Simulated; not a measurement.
# ε₂ of BaO: LDA, PBE and r²SCAN compared

BaO (space group Fm3̄m, No. 225), a = 5.523 Å. The same cell was run with LDA, PBE and r²SCAN on 10 × 10 × 10 k-points with the bands interpolated in between, for independent particles. The plot shows ε₂.

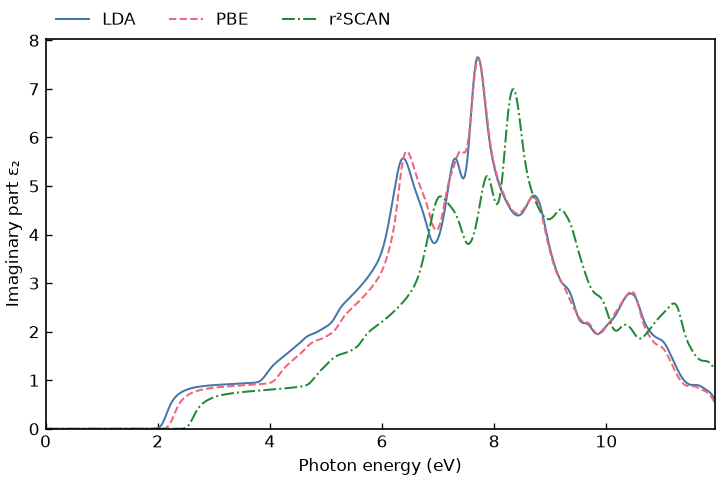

```
functional  smallest vertical gap (eV)    ε∞
       LDA                        1.87  4.52
       PBE                        2.01  4.39
    r²SCAN                        2.34  4.00
```

r²SCAN opens the widest vertical gap, 2.34 eV, 0.47 eV more than LDA, and has the lowest ε∞. Moved up by 0.65 eV, the curve of LDA stays within 11 % of the tallest peak from that of r²SCAN. The attraction between electron and hole is left out; it would move strength to lower energies. Local fields are left out. All of these functionals as a rule give too small a gap.

Values given without a source come from calculations.

Run times and hardware (SCF, optical response and bands, BaO, 2 atoms, k-mesh 7×7×7, dense mesh 10×10×10), all on 4 threads of Arm Neoverse N1, shared host:

| level | cutoff | wall time |
| --- | --- | --- |
| LDA | 420 eV | 11 s |
| r2SCAN | 500 eV | 20 s |
| PBE | 420 eV | 11 s |
